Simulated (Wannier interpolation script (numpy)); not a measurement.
# Hall conductivity of ferromagnetic Fe₃Si

Gupeiite (Fe₃Si) (space group Fm3̄m, No. 225), with a = 5.655 Å. The ferromagnetic state has a spin moment of 5.35 μB a primitive cell. The sum runs over 64 × 64 × 64 k-points of a Wannier model, built from a PBE run with spin–orbit coupling in Quantum ESPRESSO on 4 × 4 × 4 points, with Fermi occupations at 300 K. Moments lie along a cube edge. The conductivity is counted along the magnetisation, which points against the majority spins.

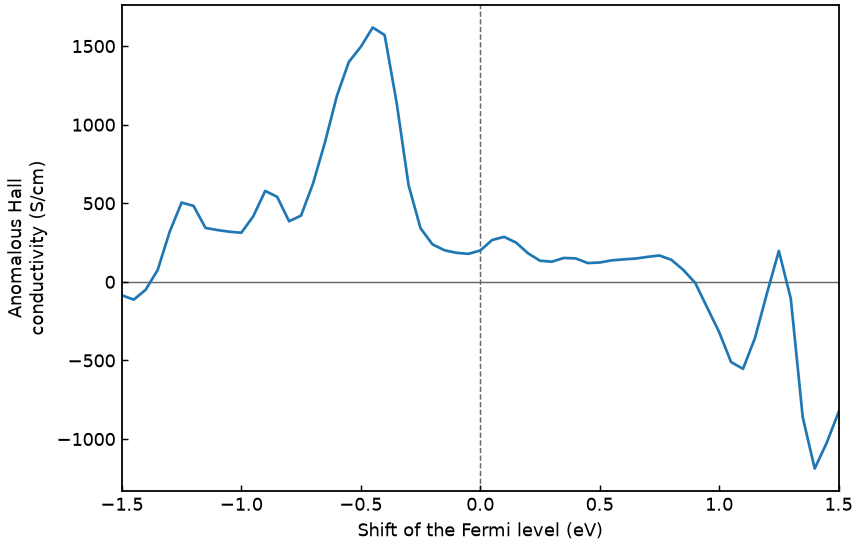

**What anomalous Hall conductivity does the plot give for the neutral crystal?** 199 S/cm.

**Where does the curve lie farthest from zero?** At −0.45 eV, where it reaches 1620 S/cm.

**Would a small change of filling matter?** Yes: within ±0.1 eV the value runs from 178 to 286 S/cm.

Other potentials or Wannier functions can move such values by a tenth or more. Small kinks in the curve can come from the finite mesh. The bands are held fixed while the Fermi level moves. The sum holds the intrinsic contribution only, without scattering.

Values given without a source come from calculations.

Measured cost of this study's runs, whether or not they are used above (PBE, spin-orbit, Fe3Si, 4 atoms, cutoff 1047.6 eV), on shared hosts:

| program | run | k-mesh | hardware | wall time |
| --- | --- | --- | --- | --- |
| Quantum ESPRESSO's pw.x | SCF | 7×7×7 | 4 MPI ranks of Intel Xeon Platinum 8375C at 2.90GHz (Ice Lake) | 2.8 min |
| Quantum ESPRESSO's pw.x | states at fixed density | 4×4×4 | 4 MPI ranks of Intel Xeon Platinum 8375C at 2.90GHz (Ice Lake) | 3.6 min |
| Wannier interpolation script | sums over meshes up to 64×64×64 | 4×4×4 | 4 threads of Intel Xeon Platinum 8375C at 2.90GHz (Ice Lake) | 2.8 min |

Each time is that of one step. Some steps read the files of earlier runs, which need not all be listed here.
